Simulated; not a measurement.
# GaP (F-43m): in-plane stress against strain, fitted and tested on a withheld row

System: GaP (F-43m), 1 P and 1 Ga in the cell. From the study “GaP (F-43m) under biaxial strain in the (111) plane”.

Method: DFT PBE, scalar-relativistic, plane waves, PAW; PAW set soft_1. Settings shared by all rows: cutoff 420 eV. Only the zone centre was solved, so an instability at another wavevector cannot show here.

Stress is positive in compression; energies are extrapolated to zero smearing, and E0 is that at rest; the axis is the normal of the plane; the edges not held and the atoms are relaxed in each cell.

The table, with one value held back:

| strain (%) | in-plane stress (GPa) |
| --- | --- |
| -4 | 8.48 |
| -3 | 6.14 |
| -2 | 3.95 |
| -1 | 1.90 |
| 0 | 0.01 |
| 1 | -1.75 |
| 2 | -3.35 |
| 3 | -4.82 |
| 4 | ? |

**Question.** Fit the rows given and predict the in-plane stress at strain = 4 %.

**Law.** Hooke's law makes the stress proportional to the strain at first, and higher-order elasticity bends the line, so a cubic is fitted; stress is positive in compression. In symbols, σ = c0 + c1 x + c2 x² + c3 x³, x in %, with in-plane stress in GPa.

**Fit.** Least squares on 8 rows gives c0 = 0.0063853, c1 = -1.8246, c2 = 0.072673 and c3 = -2.0202e-4.

| strain (%) | computed | fit | computed − fit |
| --- | --- | --- | --- |
| -4 | 8.48 | 8.480 | 0.000 |
| -3 | 6.14 | 6.140 | 0.000 |
| -2 | 3.95 | 3.948 | 0.002 |
| -1 | 1.90 | 1.904 | -0.004 |
| 0 | 0.01 | 0.006 | 0.004 |
| 1 | -1.75 | -1.746 | -0.004 |
| 2 | -3.35 | -3.354 | 0.004 |
| 3 | -4.82 | -4.819 | -0.001 |

The slope at zero strain gives a biaxial modulus of −100 c1 = 182 GPa in the (111) plane.

**Prediction.** At strain = 4 % the law predicts -6.142 GPa. The computed value is -6.14 GPa, within one unit of its last digit of the prediction. The row lies beyond the fitted rows, so this is an extrapolation. The miss is of the size of the rounding of the printed values.

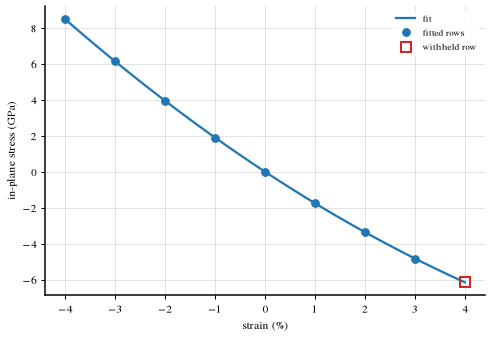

The rows, the fitted law and the withheld row.

Measured cost of this study's runs, whether or not they are used above (PBE, GaP, 2 atoms, cutoff 420 eV), all on 4 threads of Arm Neoverse V1, shared host:

| run | k-mesh | runs | wall time |
| --- | --- | --- | --- |
| cell relaxation | 8×8×8 | 1 | 2.6 s |
| cell relaxation | 12×12×12 | 9 | 2.9 to 17 s each |
| DFPT phonons | 12×12×12 | 9 | 34 to 54 s each |

[Hosts, paths, dates, database ids (printed as entryN), source tags and the programs' standing remarks are cut or masked in the printed files.]
